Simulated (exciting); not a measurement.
# Zn K-edge absorption of ZnSe (Stilleite), all-electron BSE

Wanted: the near-edge spectrum and the bound core excitons at the Zn K edge of ZnSe (Stilleite).

Calculated with exciting sodium; X-ray absorption, core-level Bethe-Salpeter equation, exchange and statically screened direct term, Tamm-Dancoff, all-electron LAPW+lo PBE.

**1. Starting point**

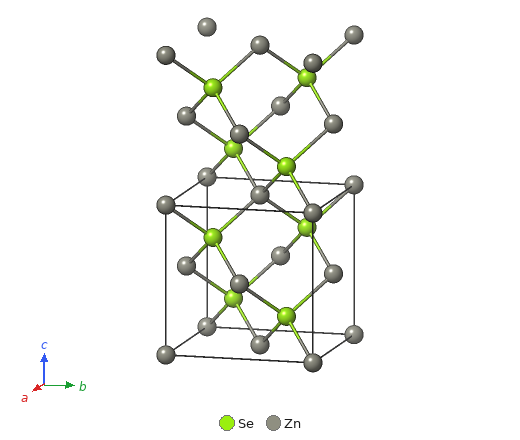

The cell as given, slightly off an axis (selenium green, zinc grey). 1×1×2 cells are drawn. This picture shows the conventional cell, with its axes. Bonds to atoms that aren't drawn are left out. Some periodic images of atoms are drawn too.

Structure file:

```xyz
2
Lattice="0.0000 2.8338 2.8338 2.8338 0.0000 2.8338 2.8338 2.8338 0.0000" Properties=species:S:1:pos:R:3 pbc="T T T"
Se    4.2507    4.2507    4.2507
Zn    0.0000    0.0000    0.0000
```

Differences between curves are given as r.m.s. difference over r.m.s. height.

**2. Ground state**

The species files are the program's own, with muffin-tin radii set in the input.

Contents of input.xml:

```
<input>
  <title>ZnSe</title>
  <structure speciespath="." autormt="false" epslat="1.0e-5">
    <crystal>
      <basevect>0.0000000000 5.3551058910 5.3551058910</basevect>
      <basevect>5.3551058910 0.0000000000 5.3551058910</basevect>
      <basevect>5.3551058910 5.3551058910 0.0000000000</basevect>
    </crystal>
    <species speciesfile="Se.xml" rmt="2.259">
      <atom coord="0.7500000000 0.7500000000 0.7500000000"/>
    </species>
    <species speciesfile="Zn.xml" rmt="2.240">
      <atom coord="0.0000000000 0.0000000000 0.0000000000"/>
    </species>
  </structure>
  <groundstate do="fromscratch" xctype="GGA_PBE" ngridk="4 4 4" rgkmax="7" gmaxvr="14" nempty="8" swidth="0.001" maxscl="100" epsengy="1e-5"/>
</input>
```

Launch:

```bash
OMP_NUM_THREADS=1 mpirun -n 2 exciting
```

Numbers of over 12 decimals in the logs are rounded to 6 here.

Output:

```text
EXCITING SODIUM started
********************************************************************************
* Ground-state run starting from atomic densities                              *
********************************************************************************
+ Starting initialization                                                      +
[... lattice and species ...]
 Spin treatment                             :    spin-unpolarised
 Number of Bravais lattice symmetries       :      48
[...]
valence-band maximum at    1      0.0000  0.0000  0.0000
     conduction-band minimum at    1      0.0000  0.0000  0.0000
+ Self-consistent loop stopped                                                 +
 STATE.OUT is written
********************************************************************************
* Groundstate module stopped                                                   *
********************************************************************************
 Total time spent (seconds)                 :        13.89
| EXCITING SODIUM stopped                                                      =
[key lines of the parts left out:]
Total energy                               :     -4226.40481176
Fermi energy                               :         0.14076279
```

It took 15 s on 2 MPI ranks of Arm Neoverse V2, shared host.

The mesh shows a gap of 1.26 eV. Core levels (Dirac, from the valence top):

```tsv
atom	level	energy (eV)
Se	2s1/2	-1600.1
Se	2p1/2	-1434.8
Se	2p3/2	-1393.0
Se	3s1/2	-207.1
Se	3p1/2	-150.6
Se	3p3/2	-144.7
Zn	2s1/2	-1154.0
Zn	2p1/2	-1015.8
Zn	2p3/2	-991.9
Zn	3s1/2	-125.2
```

**3. A richer basis for the empty states**

Each species file gets more local orbitals, built from u and its energy derivative at 0.15 Ha and u at 0.9 Ha.

input.xml is that of step 2.

Contents of SPECIES.xml, added lines:

```
<lo l="L">  <!-- L = 0, 1, 2 -->
  <wf matchingOrder="0" trialEnergy="0.1500" searchE="false"/>
  <wf matchingOrder="1" trialEnergy="0.1500" searchE="false"/>
  <wf matchingOrder="0" trialEnergy="0.9000" searchE="false"/>
</lo>
```

Launch:

```bash
OMP_NUM_THREADS=1 mpirun -n 2 exciting
```

Output:

```text
EXCITING SODIUM started
********************************************************************************
* Ground-state run starting from atomic densities                              *
********************************************************************************
+ Starting initialization                                                      +
[... lattice and species ...]
 Spin treatment                             :    spin-unpolarised
 Number of Bravais lattice symmetries       :      48
[...]
valence-band maximum at    1      0.0000  0.0000  0.0000
     conduction-band minimum at    1      0.0000  0.0000  0.0000
+ Self-consistent loop stopped                                                 +
 STATE.OUT is written
********************************************************************************
* Groundstate module stopped                                                   *
********************************************************************************
 Total time spent (seconds)                 :        12.55
| EXCITING SODIUM stopped                                                      =
[key lines of the parts left out:]
Total energy                               :     -4226.40550535
Fermi energy                               :         0.14118714
```

The job ended after 14 s (2 MPI ranks).

Against the first ground state the total energy moves by -9 meV an atom and the gap by 0.00 eV.

**4. Screening, kernels and BSE for Zn atom 2**

The absorber has 4 Se at 2.45 Å (tetrahedral, site symmetry -43m).

Changes to input.xml since step 3:

```diff
@@ -15,3 +15,20 @@
   </structure>
-  <groundstate do="fromscratch" xctype="GGA_PBE" ngridk="4 4 4" rgkmax="7" gmaxvr="14" nempty="8" swidth="0.001" maxscl="100" epsengy="1e-5"/>
+  <groundstate do="skip" xctype="GGA_PBE" ngridk="4 4 4" rgkmax="7" gmaxvr="14" nempty="8" swidth="0.001" maxscl="100" epsengy="1e-5"/>
+  <xs xstype="BSE" ngridk="5 5 5" ngridq="5 5 5" vkloff="0.097 0.273 0.493" rgkmax="7" nempty="22" gqmax="3" lmaxapwwf="5" lmaxemat="2" broad="0.03050" tevout="true">
+    <energywindow intv="349.436 351.053" points="439"/>
+    <screening screentype="full" nempty="40"/>
+    <BSE xas="true" xasspecies="2" xasatom="1" xasedge="K" bsetype="singlet" nstlxas="1 18"/>
+    <qpointset>
+      <qpoint>0 0 0</qpoint>
+    </qpointset>
+    <plan>
+      <doonly task="xsgeneigvec"/>
+      <doonly task="writepmatxs"/>
+      <doonly task="scrgeneigvec"/>
+      <doonly task="scrwritepmat"/>
+      <doonly task="screen"/>
+      <doonly task="scrcoulint"/>
+      <doonly task="exccoulint"/>
+    </plan>
+  </xs>
 </input>
```

Contents of input.xml for the last start (plan only):

```
  <plan>
    <doonly task="bse"/>
  </plan>
```

Launch:

```bash
OMP_NUM_THREADS=1 mpirun -n 2 exciting
OMP_NUM_THREADS=2 exciting
```

Output:

```text
| EXCITING SODIUM started for task xsgeneigvec ( 301)                          =
One-shot GS runs for BSE calculations
One-shot GS runs for k+qmt/2 grids
Info(xsgeneigvec): Generating eigenvectors for Q-point      1
Info(xsgeneigvec): Generation of eigenvectors finished
| EXCITING SODIUM started for task writepmatxs ( 320)                          =
Info(writepmatxs): Momentum matrix elements finished
| EXCITING SODIUM started for task scrgeneigvec ( 401)                         =
One-shot GS runs for BSE calculations
One-shot GS runs for k+qmt/2 grids
[...]
Info(setup_bse_block): Setting up RR part of hamiltonian
Info(setup_bse_block): Singlet spin state
Info(bse): Diagonalizing RR Hamiltonian (TDA)
Info(bse): Invoking Lapack routine ZHEEVR
      4500 eigen solutions found in the interval:
         i1=       1 i2=    4500
Info(bse): Writing excition energies and oscillator strengths to text file.
Info(makespectrum_dist): Making spectrum using formula for coupling with time reversed AR basis.
Info(makespectrum_dist): Using formalism for vanishing momentum transfer.
Info(writederived): Writing quantities derived from the macroscopic dielectric function.
Info(bselauncher): Spectrum finished for iqmt=  1
Info(bselauncher): All done for BSE type singlet
```

Run time: 27 min. Hardware: 2 MPI ranks.

Wall time by task: xsgeneigvec 4.8 s, writepmatxs 13 s, scrgeneigvec 3.7 s, scrwritepmat 2 s, screen 3.8 min, scrcoulint 9.8 min, exccoulint 12 min, bse 70 s.

The Zn K spectrum of Zn atom 2 (energy from the Kohn–Sham onset, core level to the lowest empty state found on the meshes used, 9520.64 eV; the ground-state mesh sets it, and the shifted mesh has its lowest transition 0.68 eV above it; Im ε scaled to the maximum of the singlet run; cut below the end of the band set):

```tsv
E (eV)	Im ε
-5.0	0.03
-4.0	0.04
-3.0	0.05
-2.0	0.07
-1.0	0.11
0.0	0.21
1.0	0.51
2.0	0.75
3.0	0.84
4.0	1.00
5.0	0.85
6.0	0.65
7.0	0.59
8.0	0.58
9.0	0.56
10.0	0.54
11.0	0.65
12.0	0.74
13.0	0.62
14.0	0.49
15.0	0.44
16.0	0.46
17.0	0.47
18.0	0.43
19.0	0.40
20.0	0.37
```

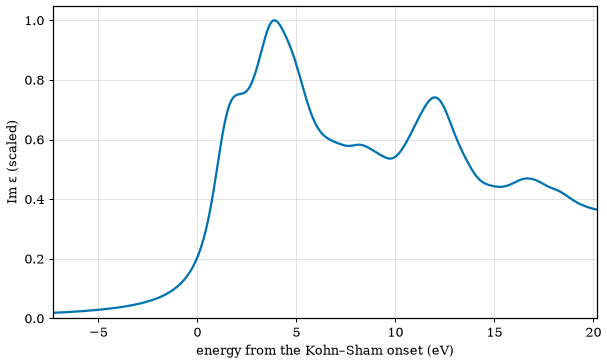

The Zn K edge of Zn atom 2.

Maxima (height): 3.9 eV (1.00), 12.0 eV (0.74) and 16.7 eV (0.47).

The Hamiltonian has 4500 rows. The lowest groups of eigenvalues and the brightest ones, on the scale above (the program counts from the shifted mesh's onset, 0.68 eV higher). Core spinors bring spin-forbidden partners, so dark means forbidden by spin or by symmetry, and the shifted mesh splits states that symmetry would keep together:

```tsv
energy (eV)	states within 10 meV	relative strength
0.295	2	0.0096
0.611	2	0.0037
0.887	2	0.036
1.076	2	0.24
1.139	2	0.12
1.231	2	0.41
1.307	2	0.45
1.567	2	0.59
1.633	2	0.57
3.677	2	1.00
3.747	4	0.66
3.796	2	0.39
```

**5. Independent particles**

Changes to input.xml since step 4:

```diff
@@ -19,3 +19,3 @@
     <screening screentype="full" nempty="40"/>
-    <BSE xas="true" xasspecies="2" xasatom="1" xasedge="K" bsetype="singlet" nstlxas="1 18"/>
+    <BSE xas="true" xasspecies="2" xasatom="1" xasedge="K" bsetype="IP" nstlxas="1 18"/>
     <qpointset>
@@ -24,9 +24,3 @@
     <plan>
-      <doonly task="xsgeneigvec"/>
-      <doonly task="writepmatxs"/>
-      <doonly task="scrgeneigvec"/>
-      <doonly task="scrwritepmat"/>
-      <doonly task="screen"/>
-      <doonly task="scrcoulint"/>
-      <doonly task="exccoulint"/>
+      <doonly task="bse"/>
     </plan>
```

Launch:

```bash
OMP_NUM_THREADS=2 exciting
```

Output:

```text
| EXCITING SODIUM started for task bse ( 445)                                  =
Info(bselauncher): Init time:    0.731699
Info(bselauncher): Setting up and diagonalizing BSE Hamiltonian.
Info(bselauncher): Using momentum transfer vectors from list :   1 to  1
Info(bselauncher): Distributing qmt-points over   1 processes.
Info(bselauncher): BSE type: IP
Info(bselauncher): Momentum transfer list index: iqmt=  1
Info(bselauncher): Momentum transfer: vqmtl=   0.000   0.000   0.000
Info(bse): Inspecting occupations...
Info(setranges_modxs): Number of non-reduced k-points:      125
[...]
highest unoccupied state:  35
  Opening gap with a scissor of:      0.000/H      0.000/eV
Info(select_transitions): Number of participating transitions:    4500
Info(bse): Selecting transitions...
Info(bse):bsegap (eV):  9521.326074
Info(bse): IP requested, nothing much to do
Info(bse): Writing excition energies and oscillator strengths to text file.
Info(makespectrum_dist): Making spectrum using formula for coupling with time reversed AR basis.
Info(makespectrum_dist): Using formalism for vanishing momentum transfer.
Info(writederived): Writing quantities derived from the macroscopic dielectric function.
Info(bselauncher): Spectrum finished for iqmt=  1
Info(bselauncher): All done for BSE type IP
```

The job ended after 1.5 s (2 threads).

Maxima (height): 5.6 eV (0.83), 13.1 eV (0.82) and 17.5 eV (0.57). The spectrum differs from the singlet run by 38 % r.m.s. Moving the earlier curve by +2.0 eV leaves 18 %. The highest maximum lies at 5.6 eV (0.83), against 3.9 eV (1.00).

**6. Exchange alone**

Changes to input.xml since step 5:

```diff
@@ -19,3 +19,3 @@
     <screening screentype="full" nempty="40"/>
-    <BSE xas="true" xasspecies="2" xasatom="1" xasedge="K" bsetype="IP" nstlxas="1 18"/>
+    <BSE xas="true" xasspecies="2" xasatom="1" xasedge="K" bsetype="RPA" nstlxas="1 18"/>
     <qpointset>
```

Launch:

```bash
OMP_NUM_THREADS=2 exciting
```

Output:

```text
| EXCITING SODIUM started for task bse ( 445)                                  =
Info(bselauncher): Init time:    0.725863
Info(bselauncher): Setting up and diagonalizing BSE Hamiltonian.
Info(bselauncher): Using momentum transfer vectors from list :   1 to  1
Info(bselauncher): Distributing qmt-points over   1 processes.
Info(bselauncher): BSE type: RPA
Info(bselauncher): Momentum transfer list index: iqmt=  1
Info(bselauncher): Momentum transfer: vqmtl=   0.000   0.000   0.000
Info(bse): Inspecting occupations...
Info(setranges_modxs): Number of non-reduced k-points:      125
[...]
Info(setup_bse_block): Setting up RR part of hamiltonian
Info(setup_bse_block): Using RPA approximation
Info(bse): Diagonalizing RR Hamiltonian (TDA)
Info(bse): Invoking Lapack routine ZHEEVR
      4500 eigen solutions found in the interval:
         i1=       1 i2=    4500
Info(bse): Writing excition energies and oscillator strengths to text file.
Info(makespectrum_dist): Making spectrum using formula for coupling with time reversed AR basis.
Info(makespectrum_dist): Using formalism for vanishing momentum transfer.
Info(writederived): Writing quantities derived from the macroscopic dielectric function.
Info(bselauncher): Spectrum finished for iqmt=  1
Info(bselauncher): All done for BSE type RPA
```

Elapsed: 70 s, on 2 threads.

Maxima (height): 5.6 eV (0.83), 13.1 eV (0.82) and 17.5 eV (0.57). The spectrum is that of the independent-particle run within 1 %.

**7. Another input**

In this try the input is made faulty on purpose, to show what that does.

Changes to input.xml since step 6:

```diff
@@ -16,6 +16,6 @@
   <groundstate do="skip" xctype="GGA_PBE" ngridk="4 4 4" rgkmax="7" gmaxvr="14" nempty="8" swidth="0.001" maxscl="100" epsengy="1e-5"/>
-  <xs xstype="BSE" ngridk="5 5 5" ngridq="5 5 5" vkloff="0.097 0.273 0.493" rgkmax="7" nempty="22" gqmax="3" lmaxapwwf="5" lmaxemat="2" broad="0.03050" tevout="true">
+  <xs xstype="BSE" ngridk="5 5 5" ngridq="5 5 5" vkloff="0.097 0.273 0.493" rgkmax="7" nempty="5" gqmax="3" lmaxapwwf="5" lmaxemat="2" broad="0.03050" tevout="true">
     <energywindow intv="349.436 351.053" points="439"/>
     <screening screentype="full" nempty="40"/>
-    <BSE xas="true" xasspecies="2" xasatom="1" xasedge="K" bsetype="RPA" nstlxas="1 18"/>
+    <BSE xas="true" xasspecies="2" xasatom="1" xasedge="K" bsetype="singlet" nstlxas="1 1"/>
     <qpointset>
@@ -24,3 +24,5 @@
     <plan>
-      <doonly task="bse"/>
+      <doonly task="writepmatxs"/>
+      <doonly task="scrcoulint"/>
+      <doonly task="exccoulint"/>
     </plan>
```

Contents of input.xml for the last start (plan only):

```
  <plan>
    <doonly task="bse"/>
  </plan>
```

Launch:

```bash
OMP_NUM_THREADS=1 mpirun -n 2 exciting
OMP_NUM_THREADS=2 exciting
```

Output:

```text
| EXCITING SODIUM started for task writepmatxs ( 320)                          =
Info(writepmatxs): Momentum matrix elements finished
| EXCITING SODIUM started for task scrcoulint ( 440)                           =
Info(scrcoulintlauncher): Setting up screened Coulomb interaction matrix W.
Info(scrcoulintlauncher): Using momentum transfer vectors from list :   1 to  1
Info(scrcoulintlauncher): Calculating screened Coulomb interaction matrix W
Info(scrcoulintlauncher): Momentum transfer list index: iqmt=  1
[...]
Info(setup_bse_block): Setting up RR part of hamiltonian
Info(setup_bse_block): Singlet spin state
Info(bse): Diagonalizing RR Hamiltonian (TDA)
Info(bse): Invoking Lapack routine ZHEEVR
       250 eigen solutions found in the interval:
         i1=       1 i2=     250
Info(bse): Writing excition energies and oscillator strengths to text file.
Info(makespectrum_dist): Making spectrum using formula for coupling with time reversed AR basis.
Info(makespectrum_dist): Using formalism for vanishing momentum transfer.
Info(writederived): Writing quantities derived from the macroscopic dielectric function.
Info(bselauncher): Spectrum finished for iqmt=  1
Info(bselauncher): All done for BSE type singlet
```

Wall time 3.6 min (2 MPI ranks).

The input has a fault: far too few conduction bands in the BSE. Against the singlet run the r.m.s. difference is 96 %. The highest maximum lies at 1.8 eV (0.16), against 3.9 eV (1.00). The first bright state moves from 1.08 to 0.94 eV. Transitions to the missing bands are absent and can't mix into the lines that are left.

```tsv
E (eV)	first run	this run
-5.0	0.03	0.00
-4.0	0.04	0.00
-3.0	0.05	0.01
-2.0	0.07	0.01
-1.0	0.11	0.02
0.0	0.21	0.04
1.0	0.51	0.10
2.0	0.75	0.15
3.0	0.84	0.08
4.0	1.00	0.03
5.0	0.85	0.01
6.0	0.65	0.01
7.0	0.59	0.01
8.0	0.58	0.00
9.0	0.56	0.00
10.0	0.54	0.00
11.0	0.65	0.00
12.0	0.74	0.00
13.0	0.62	0.00
14.0	0.49	0.00
15.0	0.44	0.00
16.0	0.46	0.00
17.0	0.47	0.00
18.0	0.43	0.00
19.0	0.40	0.00
20.0	0.37	0.00
```

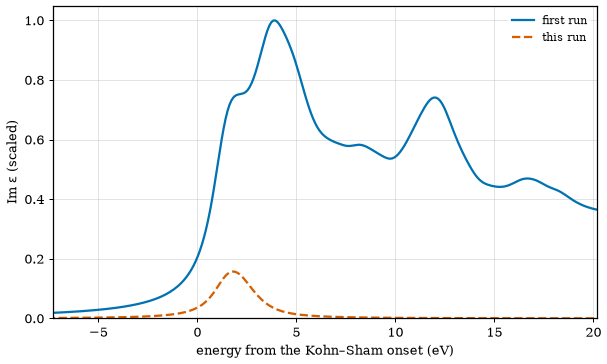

This run beside the first singlet run.

**8. From independent particles to the full kernel**

```tsv
level	curve passes 0.15 (eV)	highest maximum (eV)	its height
IP	1.3	5.6	0.83
RPA	1.3	5.6	0.83
singlet	-0.4	3.9	1.00
```

```tsv
E (eV)	IP	RPA	singlet
-5.0	0.02	0.02	0.03
-4.0	0.02	0.02	0.04
-3.0	0.03	0.03	0.05
-2.0	0.03	0.03	0.07
-1.0	0.05	0.05	0.11
0.0	0.07	0.07	0.21
1.0	0.12	0.12	0.51
2.0	0.24	0.24	0.75
3.0	0.36	0.36	0.84
4.0	0.51	0.51	1.00
5.0	0.75	0.75	0.85
6.0	0.80	0.80	0.65
7.0	0.67	0.67	0.59
8.0	0.62	0.62	0.58
9.0	0.62	0.62	0.56
10.0	0.57	0.57	0.54
11.0	0.54	0.54	0.65
12.0	0.65	0.65	0.74
13.0	0.81	0.81	0.62
14.0	0.71	0.71	0.49
15.0	0.57	0.57	0.44
16.0	0.54	0.54	0.46
17.0	0.57	0.57	0.47
18.0	0.56	0.56	0.43
19.0	0.53	0.53	0.40
20.0	0.49	0.49	0.37
```

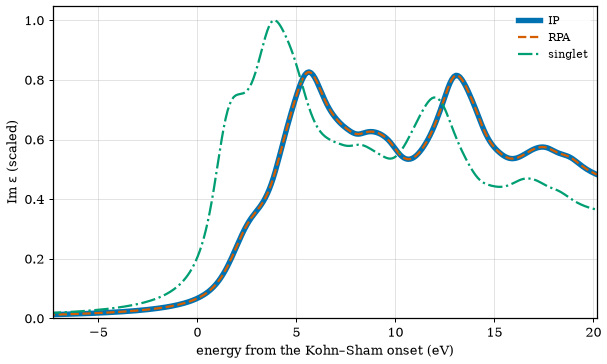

The spectrum at each level.

**9. Results**

```
absorber and edge   : Zn K, atom 2
surroundings        : 4 Se at 2.45 Å (tetrahedral, site symmetry -43m)
first bright state  : 1.08 eV from the Kohn–Sham onset, on this mesh
highest maximum     : 3.9 eV
cost of the BSE run : 27 min on 2 MPI ranks of Arm Neoverse V2, shared host; the last task ran on as many threads
```

**Reading.** Is a core exciton bound? No bright one: the first bright state (over 5 % of the brightest) lies at 1.08 eV from the Kohn–Sham onset and at 0.39 eV from the lowest bare transition of its own mesh; weaker or dark states reach down to 0.29 eV. Exchange alone changes the independent-particle spectrum by 0.0 % r.m.s. A mesh of 125 points doesn't converge binding energies. The kernel cutoff is low for a compact core orbital, so the effect of exchange is a lower bound. The zero comes from the unshifted 4×4×4 ground-state mesh; it is exact only where the band minimum lies on that mesh. The Kohn–Sham onset, 9521 eV, is no photon energy (tabulated edge of the element: 9659 eV): the scale needs a rigid shift. No quasiparticle correction widens the gap or stretches the bands. Vibrations and energy-dependent lifetimes are left out. The structure is a published determination, not relaxed.

[Banner, clock and machine lines of the logs are left out without a mark of their own.]

[Logs are printed without paths, hosts, clocks, repeated set-up lines and the standing remarks that a program may print on its own settings, such as how far it seeks lower states.]

[Hosts, paths, dates, database ids (printed as entryN), source tags and the programs' standing remarks are cut or masked in the printed files.]
